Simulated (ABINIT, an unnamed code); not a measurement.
## K2Te (Fm-3m): G0W0 on several meshes in ABINIT

How does the mesh move the gap of K2Te (Fm-3m)?

Method: LDA and many-body steps on it, plane waves, in ABINIT 10.8.3.

The database entry behind the starting cell differs from later determinations by our own check (0.1 to 0.3 % short, probably kX units), so it need not match the best structure at ambient conditions.

## (1) Set-up

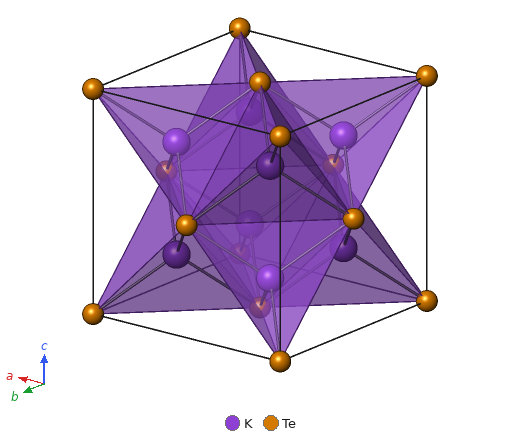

Start, viewed from a free direction; potassium purple, tellurium orange. This picture shows the conventional cell, with its axes. Some periodic images of atoms are drawn too.

As a file:

```cif
data_structure
_symmetry_space_group_name_H-M 'Fm-3m'
_symmetry_Int_Tables_number 225
_cell_length_a 8.1520
_cell_length_b 8.1520
_cell_length_c 8.1520
_cell_angle_alpha 90.000
_cell_angle_beta 90.000
_cell_angle_gamma 90.000
_cell_volume 541.74
loop_
_atom_site_label
_atom_site_type_symbol
_atom_site_symmetry_multiplicity
_atom_site_Wyckoff_symbol
_atom_site_fract_x
_atom_site_fract_y
_atom_site_fract_z
_atom_site_occupancy
K1 K 8 c 0.25000 0.75000 0.75000 1
Te1 Te 4 a 0.00000 0.00000 0.00000 1
```

The cell and positions come from the Crystallography Open Database and are kept as given unless a step says otherwise. Spin-orbit coupling is left out unless a step names it.

## (2) Empty states on the mesh, 2×2×2 mesh, 265 bands

This step: ABINIT 10.8.3; DFT, LDA, plane waves, norm-conserving pseudopotentials.

The sums over transitions need many empty states on a uniform mesh; this step solves for them.

The input, run.abi:

```
acell 3*1.0 Angstrom
rprim 
  -0.000000000000 4.076000000000 4.076000000000
  4.076000000000 -0.000000000000 4.076000000000
  4.076000000000 4.076000000000 -0.000000000000
ntypat 2
znucl 19 52
natom 3
typat 1 1 2
xred 
  0.250000000000 0.250000000000 0.250000000000
  0.750000000000 0.750000000000 0.750000000000
  0.000000000000 0.000000000000 0.000000000000
pp_dirpath "pseudos"
pseudos "K.upf, Te.upf"
ecut 39
ngkpt 2 2 2
nshiftk 1
shiftk 0 0 0
kptopt 1
chksymbreak 0
iscf -2
irdden 1
istwfk *1
nband 265
nbdbuf 24
tolwfr 1e-09
nstep 60
prtvol 0
indata_prefix "in"
outdata_prefix "out"
tmpdata_prefix "tmp"
```

Started as:

```sh
> OMP_NUM_THREADS=1 mpirun -n 3 abinit run.abi > log
```

Numbers of over 12 decimals in the logs are rounded to 6 here.

What it wrote:

```text
.Version 10.8.3 of ABINIT. v10.8.2 released Aug 2026.

 Symmetries : space group Fm -3 m (#225); Bravais cF (face-center cubic)
[... echo of the input left out ...]
== DATASET  1 ==================================================================
-   mpi_nproc: 3, omp_nthreads: 1 (-1 if OMP is not activated)

--- !DatasetInfo
iteration_state: {dtset: 1, }
dimensions: {natom: 3, nkpt: 3, mband: 265, nsppol: 1, nspinor: 1, nspden: 1, mpw: 10777, }
cutoff_energies: {ecut:  39.0, pawecutdg:  -1.0, }
[...]
2.86496    2.86496    2.87837    2.89587    2.89591    2.89608    2.89720    2.89743
   2.90940    2.90964    2.91044    2.91287    2.91312    2.91399    2.91543    2.91608
   2.91797
 prteigrs : prtvol=0 or 1, do not print more k-points.

== END DATASET(S) ==============================================================
================================================================================

 -outvars: echo values of variables after computation  --------
            nband         265
             nkpt           3
          spgroup         225
 [... the other variables as echoed above ...]

 Calculation completed.
```

Elapsed: 4.1 min, on 3 MPI ranks of Intel Xeon Platinum 8259CL at 2.50GHz (Skylake/Cascade Lake), shared host; peak memory 0.45 GiB; 12 min of CPU time.

This step gave:

- gap: 1.962 eV
- k of the valence top: 0.5, 0, 0
- k of the conduction bottom: 0, 0, 0
- least direct gap: 2.020 eV
- k points computed: 3
- lowest point of the top converged band, above the valence top: 74.2087 eV

On this mesh the gap is 1.962 eV.

The density comes from a self-consistent run that is not shown.

## (3) Screening, 2×2×2 mesh, 110 bands, screening to 114.3 eV

The RPA dielectric matrix is built and inverted for each q.

This step: RPA screening on LDA, plane waves, norm-conserving pseudopotentials.

run.abi: that of step 2 with these lines changed.

```diff
@@ -21,10 +21,11 @@
 chksymbreak 0
-iscf -2
-irdden 1
 istwfk *1
-nband 265
-nbdbuf 24
-tolwfr 1e-09
-nstep 60
-prtvol 0
+occopt 1
+irdwfk 1
+optdriver 3
+nband 110
+ecuteps 4.2
+inclvkb 2
+awtr 1
+symchi 1
 indata_prefix "in"
```

Started as:

```sh
> OMP_NUM_THREADS=1 mpirun -n 4 abinit run.abi > log
```

What it wrote:

```text
.Version 10.8.3 of ABINIT. v10.8.2 released Aug 2026.

 Symmetries : space group Fm -3 m (#225); Bravais cF (face-center cubic)
[... echo of the input left out ...]
== DATASET  1 ==================================================================
-   mpi_nproc: 4, omp_nthreads: 1 (-1 if OMP is not activated)

--- !DatasetInfo
iteration_state: {dtset: 1, }
dimensions: {natom: 3, nkpt: 3, mband: 110, nsppol: 1, nspinor: 1, nspden: 1, mpw: 10777, }
cutoff_energies: {ecut:  39.0, pawecutdg:  -1.0, }
electrons: {nelect:   4.20000000E+01, charge:   0.00000000E+00, occopt:   1.00000000E+00, tsmear:   1.00000000E-02, }

 SCREENING: Calculation of the susceptibility and dielectric matrices

 Based on a program developped by R.W. Godby, V. Olevano, G. Onida, and L. Reining.
 Incorporated in ABINIT by V. Olevano, G.-M. Rignanese, and M. Torrent.
.Using double precision arithmetic ; gwpc =  8

[... cell and pseudopotentials left out ...]
--------------------------------------------------------------------------------

 ==== K-mesh for the wavefunctions ====
 Number of points in the irreducible wedge :     3
[... list of points left out ...]
 Together with 48 symmetry operations and time-reversal symmetry
 yields     8 points in the full Brillouin Zone.

 ==== Q-mesh for the screening function ====
 Number of points in the irreducible wedge :     3
[... list of points left out ...]
 Together with 48 symmetry operations and time-reversal symmetry
 yields     8 points in the full Brillouin Zone.

 setmesh: FFT mesh size selected  =    45x   45x   45
          total number of points  =        91125

 vcoul_init : cutoff-mode = AUXILIARY_FUNCTION
 q-points for optical limit:   1
     1)      0.000010    0.000020    0.000030

- screening: taking advantage of time-reversal symmetry
- Maximum band index for partially occupied states nbvw = 21
- Remaining bands to be divided among processors   nbcw = 89
- Number of bands treated by each node ~22

 Number of electrons calculated from density =   42.0000; Expected =   42.0000
 average of density, n =  0.045954
 r_s =    1.7319
 omega_plasma =   20.6783 [eV]

 calculating chi0 at frequencies [eV] :
  1    0.000000E+00    0.000000E+00
  2    0.000000E+00    2.067834E+01

--------------------------------------------------------------------------------
  q-point number  1        q = ( 0.000000, 0.000000, 0.000000) [r.l.u.]
--------------------------------------------------------------------------------
[... chi0 elements left out ...]
 For q-point:  0.000010 0.000020 0.000030
  dielectric constant =   4.7979
  dielectric constant without local fields =   5.9917

  Average fulfillment of the sum rule on Im[epsilon] for q-point    1 :     45.51  [%]
[... wings left out ...]
  q-point number  2        q = ( 0.500000, 0.000000, 0.000000) [r.l.u.]
--------------------------------------------------------------------------------
[... chi0 elements left out ...]
  Average fulfillment of the sum rule on Im[epsilon] for q-point    2 :     50.25  [%]

 [... 1 further q-points ...]
```

Wall time 22 s (4 MPI ranks); peak memory 1.4 GiB.

Numbers from this step:

```yaml
eps_infinity_with_local_fields_on_this_mesh_along_the_program_s_q_direction: 4.798
the_same_without_local_fields: 5.992
plasma_frequency: 20.68 eV
plane_waves_in_the_screening_matrix: 339
```

Local fields lower ε∞ by 20 %. On a Γ-centred mesh this coarse the value itself is usually too large, while a short band sum pulls it down.

## (4) 2×2×2

The self-energy is evaluated for the states that the input lists, and the levels follow from it, in one-shot runs by the linearised quasiparticle equation.

This step: G0W0 on LDA, plane waves, norm-conserving pseudopotentials.

run.abi: that of step 3 with these lines changed.

```diff
@@ -24,8 +24,17 @@
 irdwfk 1
-optdriver 3
+optdriver 4
 nband 110
+gwcalctyp 0
+ecutsigx 39
+symsigma 1
+nkptgw 2
+kptgw 
+  0.5000000000 0.0000000000 0.0000000000
+  0.0000000000 0.0000000000 0.0000000000
+bdgw 
+  20 23
+  19 24
 ecuteps 4.2
-inclvkb 2
-awtr 1
-symchi 1
+irdscr 1
+ppmodel 1
 indata_prefix "in"
```

What it wrote:

```text
.Version 10.8.3 of ABINIT. v10.8.2 released Aug 2026.

 Symmetries : space group Fm -3 m (#225); Bravais cF (face-center cubic)
[... echo of the input left out ...]
== DATASET  1 ==================================================================
-   mpi_nproc: 4, omp_nthreads: 1 (-1 if OMP is not activated)

--- !DatasetInfo
iteration_state: {dtset: 1, }
dimensions: {natom: 3, nkpt: 3, mband: 110, nsppol: 1, nspinor: 1, nspden: 1, mpw: 10777, }
cutoff_energies: {ecut:  39.0, pawecutdg:  -1.0, }
electrons: {nelect:   4.20000000E+01, charge:   0.00000000E+00, occopt:   1.00000000E+00, tsmear:   1.00000000E-02, }

 SIGMA: Calculation of the GW corrections

 Based on a program developped by R.W. Godby, V. Olevano, G. Onida, and L. Reining.
 Incorporated in ABINIT by V. Olevano, G.-M. Rignanese, and M. Torrent.
.Using double precision arithmetic ; gwpc =  8

[... cell and pseudopotentials left out ...]
--------------------------------------------------------------------------------

 ==== K-mesh for the wavefunctions ====
 Number of points in the irreducible wedge :     3
[... list of points left out ...]
 Together with 48 symmetry operations and time-reversal symmetry
 yields     8 points in the full Brillouin Zone.

 ==== Q-mesh for screening function ====
 Number of points in the irreducible wedge :     3
[... list of points left out ...]
 Together with 48 symmetry operations and time-reversal symmetry
 yields     8 points in the full Brillouin Zone.

 vcoul_init : cutoff-mode = AUXILIARY_FUNCTION
 q-points for optical limit:   1
     1)      0.000010    0.000020    0.000030
 setmesh: FFT mesh size selected  =    64x   64x   64
          total number of points  =       262144

 Number of electrons calculated from density =   42.0000; Expected =   42.0000
 average of density, n =  0.045954
 r_s =    1.7319
 omega_plasma =   20.6783 [eV]

 === KS Band Gaps ===
  >>>> For spin  1
   Minimum direct gap =   2.0205 [eV], located at k-point      :   0.0000  0.0000  0.0000
   Fundamental gap    =   1.9619 [eV], Top of valence bands at :   0.5000  0.0000  0.0000
                                       Bottom of conduction at :   0.0000  0.0000  0.0000
 SIGMA fundamental parameters:
 PLASMON POLE MODEL  1
 number of plane-waves for SigmaX                10777
 number of plane-waves for SigmaC and W            339
 number of plane-waves for wavefunctions         10777
 number of bands                                   110
 number of independent spin polarizations            1
 number of spinorial components                      1
 number of k-points in IBZ                           3
 number of q-points in IBZ                           3
 number of symmetry operations                      48
 number of k-points in BZ                            8
 number of q-points in BZ                            8
 number of frequencies for dSigma/dE                 9
 frequency step for dSigma/dE [eV]                0.25
 number of omega for Sigma on real axis              0
 max omega for Sigma on real axis  [eV]           0.00
 zcut for avoiding poles [eV]                     0.10

 EPSILON^-1 parameters (SCR file):
 dimension of the eps^-1 matrix on file            339
 dimension of the eps^-1 matrix used               339
 number of plane-waves for wavefunctions         10777
 number of bands                                   110
 number of q-points in IBZ                           3
 number of frequencies                               2
 number of real frequencies                          1
 number of imag frequencies                          1

 matrix elements of self-energy operator (all in [eV])

 Perturbative Calculation

--- !SelfEnergy_ee
iteration_state: {dtset: 1, }
kpoint     : [   0.500,    0.000,    0.000, ]
spin       : 1
KS_gap     :    3.786
QP_gap     :    5.203
Delta_QP_KS:    1.417
data: !SigmaeeData |
     Band     E0 <VxcDFT>   SigX SigC(E0)      Z dSigC/dE  Sig(E)    E-E0       E
       20   1.353 -11.612 -13.582   1.447   0.794  -0.260 -12.027  -0.416   0.937
       21   1.353 -11.612 -13.582   1.447   0.794  -0.260 -12.027  -0.416   0.937
       22   5.139  -7.490  -3.309  -2.965   0.824  -0.214  -6.489   1.001   6.140
       23   5.844  -7.187  -3.302  -2.890   0.822  -0.217  -6.369   0.818   6.662

--- !SelfEnergy_ee
iteration_state: {dtset: 1, }
kpoint     : [   0.000,    0.000,    0.000, ]
spin       : 1
KS_gap     :    2.020
QP_gap     :    3.269
Delta_QP_KS:    1.248
data: !SigmaeeData |
     Band     E0 <VxcDFT>   SigX SigC(E0)      Z dSigC/dE  Sig(E)    E-E0       E
       19   1.294 -11.435 -13.380   1.434   0.794  -0.259 -11.841  -0.406   0.888
       20   1.294 -11.435 -13.380   1.434   0.794  -0.259 -11.841  -0.406   0.888
       21   1.294 -11.435 -13.380   1.434   0.794  -0.259 -11.841  -0.406   0.888
       22   3.315  -6.857  -3.076  -2.766   0.830  -0.205  -6.015   0.842   4.157
       23   6.207  -8.430  -3.601  -3.022   0.820  -0.219  -6.948   1.483   7.689
       24   6.207  -8.430  -3.601  -3.022   0.820  -0.219  -6.948   1.483   7.689

== END DATASET(S) ==============================================================
================================================================================

 -outvars: echo values of variables after computation  --------
           etotal      0.0000000000E+00
            nband         110
             nkpt           3
          spgroup         225
 [... the other variables as echoed above ...]

 Calculation completed.
```

It took 14 s on 4 MPI ranks; peak memory 1.4 GiB.

Numbers from this step:

```
G0W0 gap on the points computed              : 3.220 eV
starting gap on the mesh                     : 1.962 eV
k of the valence top                         : 0.5, 0, 0
k of the conduction bottom                   : 0, 0, 0
Z at the valence top                         : 0.794
Z at the conduction bottom                   : 0.83
least direct G0W0 gap on the computed points : 3.269 eV
```

The gap on the mesh goes from 1.96 eV to 3.22 eV, a correction of +1.26 eV.

## (5) Empty states on the mesh, 4×4×4 mesh, 120 bands

This step: DFT, LDA, plane waves, norm-conserving pseudopotentials.

run.abi: that of step 4 with these lines changed.

```diff
@@ -16,3 +16,3 @@
 ecut 39
-ngkpt 2 2 2
+ngkpt 4 4 4
 nshiftk 1
@@ -21,20 +21,10 @@
 chksymbreak 0
+iscf -2
+irdden 1
 istwfk *1
-occopt 1
-irdwfk 1
-optdriver 4
-nband 110
-gwcalctyp 0
-ecutsigx 39
-symsigma 1
-nkptgw 2
-kptgw 
-  0.5000000000 0.0000000000 0.0000000000
-  0.0000000000 0.0000000000 0.0000000000
-bdgw 
-  20 23
-  19 24
-ecuteps 4.2
-irdscr 1
-ppmodel 1
+nband 120
+nbdbuf 10
+tolwfr 1e-09
+nstep 60
+prtvol 0
 indata_prefix "in"
```

What it wrote:

```text
.Version 10.8.3 of ABINIT. v10.8.2 released Aug 2026.

 Symmetries : space group Fm -3 m (#225); Bravais cF (face-center cubic)
[... echo of the input left out ...]
== DATASET  1 ==================================================================
-   mpi_nproc: 4, omp_nthreads: 1 (-1 if OMP is not activated)

--- !DatasetInfo
iteration_state: {dtset: 1, }
dimensions: {natom: 3, nkpt: 8, mband: 120, nsppol: 1, nspinor: 1, nspden: 1, mpw: 10777, }
cutoff_energies: {ecut:  39.0, pawecutdg:  -1.0, }
[...]
1.47976    1.48273    1.48273    1.48326    1.48326    1.48326    1.54370    1.54370
   1.54370    1.57665    1.57667    1.57879    1.57879    1.57880    1.58790    1.62072
 prteigrs : prtvol=0 or 1, do not print more k-points.

== END DATASET(S) ==============================================================
================================================================================

 -outvars: echo values of variables after computation  --------
            nband         120
             nkpt           8
          spgroup         225
 [... the other variables as echoed above ...]

 Calculation completed.
```

Wall time 2.1 min (4 MPI ranks); peak memory 0.6 GiB.

Numbers from this step:

| Item | Value |
| --- | --- |
| gap | 1.962 eV |
| k of the valence top | 0.5, 0, 0 |
| k of the conduction bottom | 0, 0, 0 |
| least direct gap | 2.020 eV |
| k points computed | 8 |
| lowest point of the top converged band, above the valence top | 38.31 eV |

On this mesh the gap is 1.962 eV.

## (6) Screening, 4×4×4 mesh, 110 bands, screening to 114.3 eV

This step: RPA screening on LDA, plane waves, norm-conserving pseudopotentials.

run.abi: that of step 5 with these lines changed.

```diff
@@ -21,10 +21,11 @@
 chksymbreak 0
-iscf -2
-irdden 1
 istwfk *1
-nband 120
-nbdbuf 10
-tolwfr 1e-09
-nstep 60
-prtvol 0
+occopt 1
+irdwfk 1
+optdriver 3
+nband 110
+ecuteps 4.2
+inclvkb 2
+awtr 1
+symchi 1
 indata_prefix "in"
```

What it wrote:

```text
.Version 10.8.3 of ABINIT. v10.8.2 released Aug 2026.

 Symmetries : space group Fm -3 m (#225); Bravais cF (face-center cubic)
[... echo of the input left out ...]
== DATASET  1 ==================================================================
-   mpi_nproc: 4, omp_nthreads: 1 (-1 if OMP is not activated)

--- !DatasetInfo
iteration_state: {dtset: 1, }
dimensions: {natom: 3, nkpt: 8, mband: 110, nsppol: 1, nspinor: 1, nspden: 1, mpw: 10777, }
cutoff_energies: {ecut:  39.0, pawecutdg:  -1.0, }
electrons: {nelect:   4.20000000E+01, charge:   0.00000000E+00, occopt:   1.00000000E+00, tsmear:   1.00000000E-02, }

 SCREENING: Calculation of the susceptibility and dielectric matrices

 Based on a program developped by R.W. Godby, V. Olevano, G. Onida, and L. Reining.
 Incorporated in ABINIT by V. Olevano, G.-M. Rignanese, and M. Torrent.
.Using double precision arithmetic ; gwpc =  8

[... cell and pseudopotentials left out ...]
--------------------------------------------------------------------------------

 ==== K-mesh for the wavefunctions ====
 Number of points in the irreducible wedge :     8
[... list of points left out ...]
 Together with 48 symmetry operations and time-reversal symmetry
 yields    64 points in the full Brillouin Zone.

 ==== Q-mesh for the screening function ====
 Number of points in the irreducible wedge :     8
[... list of points left out ...]
 Together with 48 symmetry operations and time-reversal symmetry
 yields    64 points in the full Brillouin Zone.

 setmesh: FFT mesh size selected  =    45x   45x   45
          total number of points  =        91125

 vcoul_init : cutoff-mode = AUXILIARY_FUNCTION
 q-points for optical limit:   1
     1)      0.000010    0.000020    0.000030

- screening: taking advantage of time-reversal symmetry
- Maximum band index for partially occupied states nbvw = 21
- Remaining bands to be divided among processors   nbcw = 89
- Number of bands treated by each node ~22

 Number of electrons calculated from density =   42.0000; Expected =   42.0000
 average of density, n =  0.045954
 r_s =    1.7319
 omega_plasma =   20.6783 [eV]

 calculating chi0 at frequencies [eV] :
  1    0.000000E+00    0.000000E+00
  2    0.000000E+00    2.067834E+01

--------------------------------------------------------------------------------
  q-point number  1        q = ( 0.000000, 0.000000, 0.000000) [r.l.u.]
--------------------------------------------------------------------------------
[... chi0 elements left out ...]
 For q-point:  0.000010 0.000020 0.000030
  dielectric constant =   3.3751
  dielectric constant without local fields =   4.3344

  Average fulfillment of the sum rule on Im[epsilon] for q-point    1 :     45.53  [%]
[... wings left out ...]
  q-point number  2        q = ( 0.250000, 0.000000, 0.000000) [r.l.u.]
--------------------------------------------------------------------------------
[... chi0 elements left out ...]
  Average fulfillment of the sum rule on Im[epsilon] for q-point    2 :     53.90  [%]

 [... 6 further q-points ...]
```

Elapsed: 3.9 min, on 4 MPI ranks; peak memory 2.9 GiB; 15 min of CPU time.

This step gave:

```
ε∞ with local fields, on this mesh, along the program's q direction : 3.375
the same without local fields                                       : 4.334
plasma frequency                                                    : 20.68 eV
plane waves in the screening matrix                                 : 339
```

(Continued in part 2 of 2.)

[Paths, hosts, dates, memory and timing lines, banners, echoed tables and standing remarks are left out of the program output.]

[Logs are printed without paths, hosts, clocks, repeated set-up lines and the standing remarks that a program may print on its own settings, such as how far it seeks lower states.]

[Runs of the session that timed out or met a known fault of the program may be left out.]

[Hosts, paths, dates, database ids (printed as entryN), source tags and the programs' standing remarks are cut or masked in the printed files.]

[G0W0 gaps are taken among the corrected bands and points alone; a level outside them can change the order at an edge.]

[Where the unnamed code stands beside ABINIT at settings called matched, ABINIT's density can come from a denser mesh and the files from another edition; pairs whose starting gaps differed by over 0.03 eV were left out, so agreement reads better than it is.]
